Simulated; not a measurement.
# Atoms in KFe₂As₂

KFe₂As₂, tetragonal, space group I4/mmm (No. 139), a = 3.684 Å and c = 13.847 Å. Cell and atoms were relaxed with PBEsol.

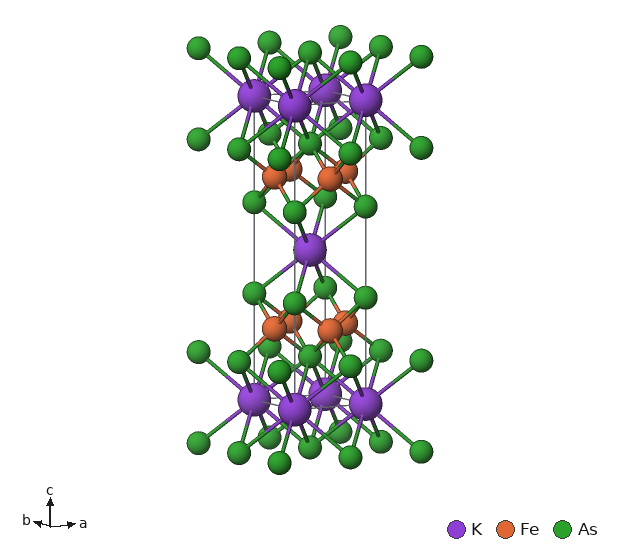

Thin lines mark the conventional cell. Atoms beyond the cell are drawn where they complete the neighbours of those inside.

## Exercises

1. By how many As atoms is K surrounded, and in which shape?
2. By how many As atoms is Fe surrounded, and in which shape?
3. And seen from As: to which atoms is it bound?

## Answers

1. Eight As, at the corners of a cube, 3.33 Å away.
2. Four As, at the corners of a tetrahedron, 2.30 Å away.
3. To four Fe and four K.

The run (cell relaxation, PBEsol, spin-polarised, KFe2As2, 5 atoms, k-mesh 8×8×8, cutoff 420 eV) took 76 s on 8 threads of Arm Neoverse V2, shared host.
